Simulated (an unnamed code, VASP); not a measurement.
# Cross-check of Te2Mo between VASP and the unnamed code

Wanted: the spread between two codes on one cell, functional and k mesh. The cell comes out of the VASP series on this material, whose earlier steps may have relaxed, scaled or displaced it; both programs get it as it stands.

Main program and level: unnamed code; plane waves, with VASP 6.6.1 beside it; relaxation of cell and atoms at PBEsol.

## Step 1: The structure

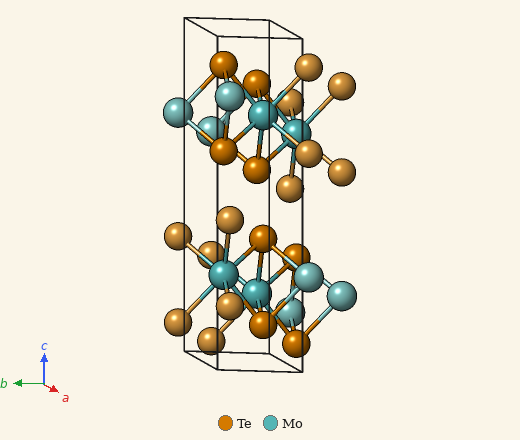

Start, viewed from a free direction; tellurium orange, molybdenum teal. 2×1×1 cells are drawn. Some periodic images of atoms are drawn too.

Coordinates:

```xyz
6
Lattice="3.4946 0.0000 0.0000 -1.7473 3.0265 0.0000 0.0000 0.0000 13.9955" Properties=species:S:1:pos:R:3 pbc="T T T"
Te    1.7473    1.0088    5.3062
Te    0.0000    2.0176   12.3039
Te    1.7473    1.0088    1.6916
Te    0.0000    2.0176    8.6894
Mo    1.7473    1.0088   10.4966
Mo    0.0000    2.0176    3.4989
```

## Step 2: VASP: relaxation of cell and atoms, PBEsol

The relaxed volume is the usual yardstick between codes: its relative difference is about their pressure difference at one cell divided by the bulk modulus.

Lines of VASP's logs that name or quote its potential files are left out.

Contents of INCAR:

```
SYSTEM = Te2Mo
PREC = Accurate
ENCUT = 450
EDIFF = 1E-06
NELM = 100
ISMEAR = 0
SIGMA = 0.03
LREAL = .FALSE.
ALGO = Normal
GGA = PS
NBANDS = 32
LORBIT = 11
LWAVE = .FALSE.
LCHARG = .FALSE.
KPAR = 4
IBRION = 2
NSW = 50
ISIF = 3
EDIFFG = -0.004
```

Contents of POSCAR:

```
Te2Mo
1.0
    3.4946495174      0.0000000000      0.0000000000
   -1.7473247587      3.0264552594      0.0000000000
    0.0000000000      0.0000000000     13.9955059590
Te Mo
4 2
Direct
    0.6666666667      0.3333333333      0.3791324359
    0.3333333333      0.6666666667      0.8791324359
    0.6666666667      0.3333333333      0.1208675641
    0.3333333333      0.6666666667      0.6208675641
    0.6666666667      0.3333333333      0.7500000000
    0.3333333333      0.6666666667      0.2500000000
```

Contents of KPOINTS:

```
Automatic mesh
0
Gamma
8 8 2
0 0 0
```

PAW data sets: Te and Mo_sv (PBE family, release 64).

On the command line:

```sh
> mpirun -np 4 vasp_std
```

Numbers of over 12 decimals in the logs are rounded to 6 here.

The program printed:

```text
[banner, memory and clock lines left out]
running    4 mpi-ranks, on    1 nodes
 distrk:  each k-point on    1 cores,    4 groups
 distr:  one band on    1 cores,    1 groups

 POSCAR found type information on POSCAR TeMo
 POSCAR found :  2 types and       6 ions
|                                                                             |
|               ----> ADVICE to this user running VASP <----                  |
|                                                                             |
|     You enforced a specific xc type in the INCAR file but a different       |
|     [... a line on the potential file left out ...]
|     I HOPE YOU KNOW WHAT YOU ARE DOING!                                     |
|                                                                             |

 LDA part: xc-table for (Slater+PW92), standard interpolation
 POSCAR, INCAR and KPOINTS ok, starting setup
 FFT: planning ... GRIDC
 FFT: planning ... GRID_SOFT
 FFT: planning ... GRID
 WAVECAR not read
 entering main loop
       N       E                     dE             d eps       ncg     rms          rms(c)
DAV:   1     0.365687640762E+03    0.36569E+03   -0.25369E+04  1544   0.130E+03
DAV:   2    -0.189392236544E+02   -0.38463E+03   -0.37530E+03  1608   0.323E+02
DAV:   3    -0.403316838045E+02   -0.21392E+02   -0.21133E+02  1624   0.639E+01
DAV:   4    -0.408458550624E+02   -0.51417E+00   -0.51271E+00  1536   0.100E+01
DAV:   5    -0.408613066627E+02   -0.15452E-01   -0.15440E-01  1712   0.173E+00    0.233E+01
DAV:   6    -0.399167180932E+02    0.94459E+00   -0.85319E+00  1440   0.148E+01    0.889E+00
DAV:   7    -0.398301255568E+02    0.86593E-01   -0.77005E+00  1408   0.116E+01    0.644E+00
DAV:   8    -0.393948840285E+02    0.43524E+00   -0.16235E+00  1520   0.596E+00    0.318E+00
DAV:   9    -0.393940765069E+02    0.80752E-03   -0.23893E-01  1664   0.221E+00    0.127E+00
DAV:  10    -0.393870176863E+02    0.70588E-02   -0.46912E-02  1504   0.115E+00    0.339E-01
DAV:  11    -0.393871582638E+02   -0.14058E-03   -0.26716E-03  1632   0.254E-01    0.254E-01
DAV:  12    -0.393870838643E+02    0.74399E-04   -0.30398E-04  1528   0.826E-02    0.172E-01
DAV:  13    -0.393870408689E+02    0.42995E-04   -0.12967E-04  1600   0.599E-02    0.812E-02
DAV:  14    -0.393870395180E+02    0.13509E-05   -0.96937E-06  1464   0.127E-02    0.553E-02
DAV:  15    -0.393870381709E+02    0.13470E-05   -0.13354E-06   952   0.604E-03    0.301E-02
DAV:  16    -0.393870369219E+02    0.12490E-05   -0.26618E-06  1064   0.743E-03    0.131E-02
DAV:  17    -0.393870366979E+02    0.22397E-06   -0.44036E-07   784   0.327E-03
   1 F= -.39387037E+02 E0= -.39387037E+02  d E =-.393870E+02
 curvature:   0.00 expect dE= 0.000E+00 dE for cont linesearch  0.000E+00
 trial: gam= 0.00000 g(F)=  0.462E-07 g(S)=  0.183E-04 ort = 0.000E+00 (trialstep = 0.100E+01)
 search vector abs. value=  0.183E-04
 bond charge predicted
       N       E                     dE             d eps       ncg     rms          rms(c)
DAV:   1    -0.393872744840E+02   -0.23756E-03   -0.53602E-03  1376   0.539E-01    0.146E-01
DAV:   2    -0.393871418742E+02    0.13261E-03   -0.22528E-03  1448   0.258E-01    0.723E-02
DAV:   3    -0.393870405113E+02    0.10136E-03   -0.73096E-04  1464   0.109E-01    0.502E-02
DAV:   4    -0.393870347950E+02    0.57163E-05   -0.40104E-05  1328   0.316E-02    0.144E-02
DAV:   5    -0.393870316850E+02    0.31101E-05   -0.23739E-05  1496   0.266E-02    0.108E-02
DAV:   6    -0.393870325785E+02   -0.89356E-06   -0.28073E-06  1048   0.734E-03
   2 F= -.39387033E+02 E0= -.39387033E+02  d E =0.411940E-05
 trial-energy change:    0.000004  1 .order    0.000000   -0.000018    0.000019
 step:   0.3488(harm=  0.4970)  dis= 0.00001  next Energy=   -39.387040 (dE=-0.303E-05)
 bond charge predicted
       N       E                     dE             d eps       ncg     rms          rms(c)
DAV:   1    -0.393871441482E+02   -0.11246E-03   -0.23214E-03  1344   0.354E-01    0.944E-02
DAV:   2    -0.393870896333E+02    0.54515E-04   -0.94893E-04  1440   0.168E-01    0.464E-02
DAV:   3    -0.393870461217E+02    0.43512E-04   -0.30607E-04  1440   0.708E-02    0.330E-02
DAV:   4    -0.393870432114E+02    0.29103E-05   -0.16766E-05  1232   0.204E-02    0.959E-03
DAV:   5    -0.393870410945E+02    0.21169E-05   -0.10419E-05  1400   0.178E-02    0.689E-03
DAV:   6    -0.393870400868E+02    0.10076E-05   -0.10737E-06   680   0.492E-03    0.965E-04
DAV:   7    -0.393870399624E+02    0.12448E-06   -0.19564E-07   688   0.265E-03
   3 F= -.39387040E+02 E0= -.39387040E+02  d E =-.326443E-05
 curvature:  -0.23 expect dE=-0.529E-06 dE for cont linesearch -0.653E-08
 trial: gam= 0.08756 g(F)=  0.109E-05 g(S)=  0.125E-05 ort = 0.726E-06 (trialstep = 0.870E+00)
 search vector abs. value=  0.260E-05
 reached required accuracy - stopping structural energy minimisation
```

From OUTCAR (step 2):

```text
ion  position               nearest neighbor table
   1  0.667  0.333  0.379-   6 2.71   6 2.71   6 2.71   3 3.61
   2  0.333  0.667  0.879-   5 2.71   5 2.71   5 2.71   4 3.61
   3  0.667  0.333  0.121-   6 2.71   6 2.71   6 2.71   1 3.61
   4  0.333  0.667  0.621-   5 2.71   5 2.71   5 2.71   2 3.61
   5  0.667  0.333  0.750-   2 2.71   4 2.71   2 2.71   4 2.71   2 2.71   4 2.71
   6  0.333  0.667  0.250-   1 2.71   3 2.71   1 2.71   3 2.71   1 2.71   3 2.71

  LATTYP: Found a hexagonal cell.
 ALAT       =     3.4946495174
 C/A-ratio  =     4.0048382218

 Subroutine GETGRP returns: Found 24 space group operations
 (whereof 12 operations were pure point group operations)

The static configuration has the point symmetry D_3d.
 The point group associated with its full space group is D_6h.

 Found     20 irreducible k-points:

   k-points           NKPTS =     20   k-points in BZ     NKDIM =     20   number of bands    NBANDS=     32

   dimension x,y,z NGX =    24 NGY =   24 NGZ =   98
   dimension x,y,z NGXF=    48 NGYF=   48 NGZF=  196

   ENCUT  =  450.0 eV  33.07 Ry    5.75 a.u.   6.04  6.04 24.21*2*pi/ulx,y,z

   NELECT =      52.0000    total number of electrons

 k-points in reciprocal lattice and weights: Automatic mesh
   0.00000000  0.00000000  0.00000000       0.008
   0.12500000  0.00000000  0.00000000       0.047
   0.25000000  0.00000000  0.00000000       0.047
   0.37500000  0.00000000  0.00000000       0.047
   0.50000000  0.00000000  0.00000000       0.023
   0.12500000  0.12500000  0.00000000       0.047
   0.25000000  0.12500000  0.00000000       0.094
   0.37500000  0.12500000  0.00000000       0.094
   0.25000000  0.25000000  0.00000000       0.047
[...]
0.25000000  0.25000000  0.50000000       0.047
   0.37500000  0.25000000  0.50000000       0.047

 average (electrostatic) potential at core
       1 -85.8808       2 -85.8808       3 -85.8808       4 -85.8808       5 -73.1188
       6 -73.1188

 E-fermi :   8.4342

 k-point     1 :       0.0000    0.0000    0.0000
  band No.  band energies     occupation
    ...
     22       7.1407      2.00000
     23       7.1743      2.00000
     24       7.1743      2.00000
     25       7.7885      2.00000
     26       8.1306      2.00000
     27      11.1576      0.00000
     28      11.1576      0.00000
     29      11.2893      0.00000
     30      11.2893      0.00000
     31      11.3906      0.00000
    ...

 k-point     2 :       0.1250    0.0000    0.0000
  band No.  band energies     occupation
    ...
     22       6.9016      2.00000
     23       7.0777      2.00000
     24       7.0872      2.00000
     25       7.9038      2.00000
     26       8.0411      2.00000
     27      10.4659      0.00000
     28      10.5410      0.00000
     29      10.5568      0.00000
     30      10.6034      0.00000
     31      10.8982      0.00000
    ...

 k-point     3 :       0.2500    0.0000    0.0000
  band No.  band energies     occupation
    ...
     22       6.9805      2.00000
     23       7.0243      2.00000
     24       7.0565      2.00000
     25       7.2364      2.00000
     26       7.3257      2.00000
     27       9.3414      0.00000
     28       9.9296      0.00000
     29      10.0905      0.00000
     30      10.1185      0.00000
     31      10.4068      0.00000
    ...

  Total       -0.0049727     -0.0049727      0.0102731      0.0000000      0.0000000      0.0000000
  in kB       -0.0538367     -0.0538367      0.1112204      0.0000000      0.0000000      0.0000000
  external PRESSURE =       0.0011823 kB  Pullay stress =       0.0000000 kB

  energy-cutoff  :      450.00
  volume of cell :      147.99
      direct lattice vectors                 reciprocal lattice vectors
     3.494345089 -0.000000000  0.000000000     0.286176658  0.165224171  0.000000000
    -1.747172544  3.026191617 -0.000000000     0.000000000  0.330448341 -0.000000000
    -0.000000000  0.000000000 13.994777244     0.000000000  0.000000000  0.071455228

 POSITION                                       TOTAL-FORCE (eV/Angst)
 -----------------------------------------------------------------------------------
      1.74717      1.00873      5.30587        -0.000000      0.000000      0.002371
     -0.00000      2.01746     12.30325         0.000000     -0.000000      0.002371
      1.74717      1.00873      1.69152         0.000000      0.000000     -0.002371
     -0.00000      2.01746      8.68891         0.000000     -0.000000     -0.002371
      1.74717      1.00873     10.49608        -0.000000      0.000000      0.000000
     -0.00000      2.01746      3.49869        -0.000000     -0.000000      0.000000
 -----------------------------------------------------------------------------------
    total drift:                                0.000000     -0.000000      0.000000

  FREE ENERGIE OF THE ION-ELECTRON SYSTEM (eV)
  ---------------------------------------------------
  free  energy   TOTEN  =       -39.3870399624 eV

  energy  without entropy=      -39.3870399624  energy(sigma->0) =      -39.38703996

 reached required accuracy - stopping structural energy minimisation

 total charge
# of ion       s       p       d       tot
------------------------------------------
    1        1.386   1.974   0.066   3.426
    2        1.386   1.974   0.066   3.426
    3        1.386   1.974   0.066   3.426
    4        1.386   1.974   0.066   3.426
    5        2.259   6.149   4.006  12.414
    6        2.259   6.149   4.006  12.414
--------------------------------------------------
tot         10.063  20.194   8.277  38.534

[... 3 further parts left out ...]
```

CONTCAR:

```
Te2Mo
   1.00000000000000
     3.4943450888872141   -0.0000000000000000    0.0000000000000000
    -1.7471725444436070    3.0261916165742888   -0.0000000000000000
    -0.0000000000000000    0.0000000000000000   13.9947772437697164
  Te              Mo
     4     2
Direct
     0.6666666667000030    0.3333333332999970    0.3791318476882493
     0.3333333332999970    0.6666666667000030    0.8791318476882493
     0.6666666667000030    0.3333333332999970    0.1208681523117507
     0.3333333332999970    0.6666666667000030    0.6208681523117507
     0.6666666667000030    0.3333333332999970    0.7500000000000000
     0.3333333332999970    0.6666666667000030    0.2500000000000000
```

(Continued in part 2 of 2.)

[Lines on the potential files, build, host, timing and source positions are cut from VASP's logs without a mark.]

[Logs are printed without paths, hosts, clocks, repeated set-up lines and the standing remarks that a program may print on its own settings, such as how far it seeks lower states.]

[Hosts, paths, dates, database ids (printed as entryN), source tags and the programs' standing remarks are cut or masked in the printed files.]
